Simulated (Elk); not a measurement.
Single-point calculation, with input and output: VW

- system: VW (Cmmm, 2 atoms in the cell)
- method: DFT, PBEsol, all-electron APW+lo, Dirac cores, scalar-relativistic bands; ground state, no spin polarisation (Elk 11.2.3 (patched build))

The structure derives from a Materials Project entry. It belongs to a series of runs on one base structure; here: gmaxvr = 10.0.

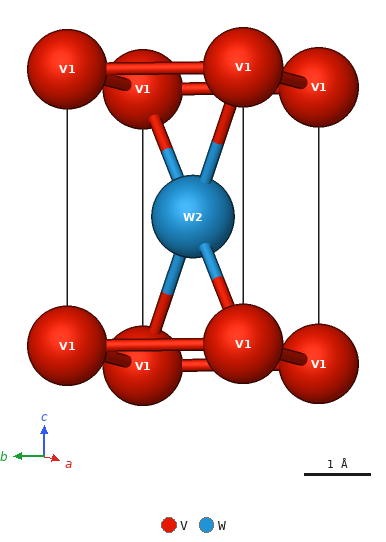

The structure (ball-and-stick view of the cell of the calculation, seen at an oblique angle; atoms are numbered from 1 in the order of the input). Near neighbours in the crystal (not all of them lie inside the picture): V has 4 V at 2.70 Å and 4 W at 2.64 Å; W has 4 V at 2.64 Å and 4 W at 2.70 Å.

**Key numbers**

```csv
quantity,value
outcome,converged
space group (tolerance 0.01 Å),Cmmm (65)
total energy,−17109.725685 hartree
Fermi energy,0.472922 hartree
hardware,"1 thread of Arm Neoverse V1, 24 GiB of memory available, shared host"
wall time,45 s
peak memory,0.06 GiB
```

**Remarks**

Settings chosen away from the usual ones: gmaxvr = 10.0. These settings are looser than, or depart from, a standard set-up, so the numbers are not reference values for this system. The run has no spin polarisation, so a magnetic state may lie lower. Spin–orbit coupling is left out, which matters for W.

**Input file (elk.in)**
```
tasks
  0

xctype
  22

rgkmax
  7.5

gmaxvr
  10.0

lmaxapw
  9

lmaxo
  7

lmaxi
  2

nrmtscf
  1.5

lradstp
  4

nempty
  5

epspot
  1e-06

epsengy
  0.0001

maxscl
  150

swidth
  0.002

sppath
  './'

avec
  2.91971252383 -4.19409923646 0.00000000000
  2.91971252383 4.19409923646 0.00000000000
  0.00000000000 0.00000000000 8.07178355774

atoms
  2
  'V.in'
  1
  0.000000000000 0.000000000000 0.000000000000   0.000 0.000 0.000
  'W.in'
  1
  0.500000000000 0.500000000000 0.500000000000   0.000 0.000 0.000

ngridk
  10 10 6
```

Launched with:
```bash
OMP_NUM_THREADS=1 elk
```

**Standard output**
```
┌─────────────────────────────────┐
│ Elk code version 11.2.3 started │
└─────────────────────────────────┘

Info(readinput): the functional depends on the density's gradient
 twice the muffin-tin radial points are taken where nrmtscf is not given

┌──────────────────┐
│ Current task : 0 │
└──────────────────┘

┌──────────────────┐
│ Elk code stopped │
└──────────────────┘
```

**INFO.OUT (set-up, first and last loops)**
```
┌─────────────────────────┐
│ Elk code version 11.2.3 │
└─────────────────────────┘

All units are atomic (Hartree, Bohr, etc.)

┌─────────────────────────────────────────────────┐
│ Ground-state run starting from atomic densities │
└─────────────────────────────────────────────────┘

Lattice vectors :
   2.919712524      -4.194099236       0.000000000
   2.919712524       4.194099236       0.000000000
   0.000000000       0.000000000       8.071783558

Reciprocal lattice vectors :
   1.075993827     -0.7490506248       0.000000000
   1.075993827      0.7490506248      -0.000000000
  -0.000000000       0.000000000      0.7784135021

Unit cell volume      :    197.6870854
Brillouin zone volume :    1.254761852

Muffin-tin inner radius fraction :   0.1000000000E-01

Nuclei treated as point charges

Species : 1 (V)
 parameters loaded from : V.in
 name : vanadium
 nuclear charge    :   -23.00000000
 electronic charge :    23.00000000
 atomic mass :    92860.67382
 muffin-tin radius :    2.020000000
 number of radial points in muffin-tin :    749
 inner part over the whole radius :   0.9593510113E-02
 number on inner part of muffin-tin    :    529
 approximate nuclear radius :   0.6897515165E-04
 number of mesh points to nuclear radius :    262
 atomic positions (lattice), magnetic fields (Cartesian) :
  1 :   0.00000000  0.00000000  0.00000000    0.00000000  0.00000000  0.00000000

Species : 2 (W)
 parameters loaded from : W.in
 name : tungsten
 nuclear charge    :   -74.00000000
 electronic charge :    74.00000000
 atomic mass :    335119.8193
 muffin-tin radius :    2.350000000
 number of radial points in muffin-tin :   1049
 inner part over the whole radius :   0.9982927845E-02
 number on inner part of muffin-tin    :    757
 approximate nuclear radius :   0.1010025921E-03
 number of mesh points to nuclear radius :    412
 atomic positions (lattice), magnetic fields (Cartesian) :
  1 :   0.50000000  0.50000000  0.50000000    0.00000000  0.00000000  0.00000000

Total number of atoms per unit cell :    2
Total muffin-tin volume :    88.88731357
 ratio of muffin-tin to unit cell volume :   0.4496364211

Spin treatment :
 spin-unpolarised

Number of Bravais lattice symmetries :    8
Number of crystal symmetries         :    8
Crystal has inversion symmetry
Real symmetric eigensolver will be used

k-point grid :     10    10     6
k-point offset :    0.000000000       0.000000000       0.000000000
k-point set is reduced with full crystal symmetry group
Total number of k-points :      124

Muffin-tin radius times maximum |G+k| :    7.500000000
 using average radius
Maximum |G+k| for APW functions       :    3.432494279
Maximum (1/2)|G+k|²                   :    5.891008488
Maximum |G| for potential and density :    10.00000000
Constant for pseudocharge density :    6
 order of it for each species :   13  13
 order of it for pair densities of each species (exact exchange by exxq0 0: 14) :    9  13
Radial integration step length :    4

G-vector grid sizes :     18    18    27
Number of G-vectors :     3345

Maximum angular momentum used for
 APW functions            :    9
 outer part of muffin-tin :    7
 inner part of muffin-tin :    2

Total nuclear charge    :   -97.00000000
Total core charge       :    56.00000000
Total valence charge    :    41.00000000
Total excess charge     :    0.000000000
Total electronic charge :    97.00000000

Effective Wigner radius, rₛ :   0.7865131442

Number of empty states         :     10
Total number of valence states :     31
Total number of core states    :     56

Third-order local-orbitals added for an l without core states : T
Total number of local-orbitals :     57

Exchange-correlation functional :     22     0     0
 PBEsol, Phys. Rev. Lett. 100, 136406 (2008)
 gradient requirement :    1
 generalised gradient approximation (GGA)

Smearing type :    3
 Fermi-Dirac
Smearing width :   0.2000000000E-02
Effective electronic temperature (K) :    631.5500496

Mixing type :    3
 Broyden mixing, J. Phys. A: Math. Gen. 17, L317 (1984)

Kohn-Sham potential initialised from atomic data

┌──────────────────────────────┐
│ Self-consistent loop started │
└──────────────────────────────┘

┌─────────────────┐
│ Loop number : 1 │
└─────────────────┘

Energies :
 Fermi                       :     0.34935917858264
 sum of occupied eigenvalues :     -10441.630385028
 electron kinetic            :      19156.279012760
 core electron kinetic       :      18440.370492064
 Coulomb                     :     -35902.173657369
 Coulomb potential           :     -29128.133209354
 nuclear-nuclear             :     -1642.9526477900
 electron-nuclear            :     -39426.468435202
 Hartree                     :      5167.2474256230
 Madelung                    :     -21338.107052692
 xc potential                :     -469.77618843288
 exchange                    :     -358.32584264248
 correlation                 :     -6.2182905807349
 electron entropic           :    -0.74216252759040E-03
 total energy                :     -17110.439519996

Charges :
 core                        :    56.00000000
 valence                     :    41.00000000
 interstitial                :    5.086348838
 muffin-tins (core leakage)
  species : 1 (V)
   atom 1                    :    20.58776068     ( -0.7188194093E-06)
  species : 2 (W)
   atom 1                    :    71.32589049     (  0.2612254633E-05)
 total in muffin-tins        :    91.91365116
 total calculated charge     :    97.00047681
 total charge                :    97.00000000
 error                       :   0.4768141726E-03

[... loops left out ...]

┌──────────────────┐
│ Loop number : 17 │
└──────────────────┘

Energies :
 Fermi                       :     0.47292244518533
 sum of occupied eigenvalues :     -10436.111226857
 electron kinetic            :      19165.319755480
 core electron kinetic       :      18441.086344992
 Coulomb                     :     -35910.014348537
 Coulomb potential           :     -29121.041709754
 nuclear-nuclear             :     -1642.9526477900
 electron-nuclear            :     -39449.618092422
 Hartree                     :      5182.5563916757
 Madelung                    :     -21349.493493660
 xc potential                :     -480.38927258339
 exchange                    :     -358.81003698287
 correlation                 :     -6.2203749506420
 electron entropic           :    -0.67983337129403E-03
 total energy                :     -17109.725684823

Charges :
 core                        :    56.00000000
 valence                     :    41.00000000
 interstitial                :    4.735645208
 muffin-tins (core leakage)
  species : 1 (V)
   atom 1                    :    20.71477676     ( -0.7192164393E-06)
  species : 2 (W)
   atom 1                    :    71.54957803     (  0.2372411345E-05)
 total in muffin-tins        :    92.26435479
 total calculated charge     :    97.00046193
 total charge                :    97.00000000
 error                       :   0.4619306778E-03

┌──────────────────────────────┐
│ Self-consistent loop stopped │
└──────────────────────────────┘

Wrote STATE.OUT
```

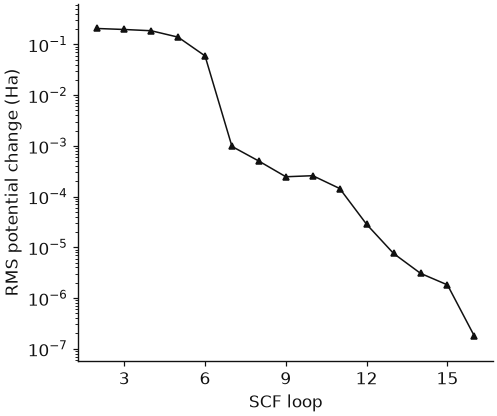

Convergence of the self-consistent field: RMS potential change against the SCF loop. The residual falls almost steadily, with no more than small rises.
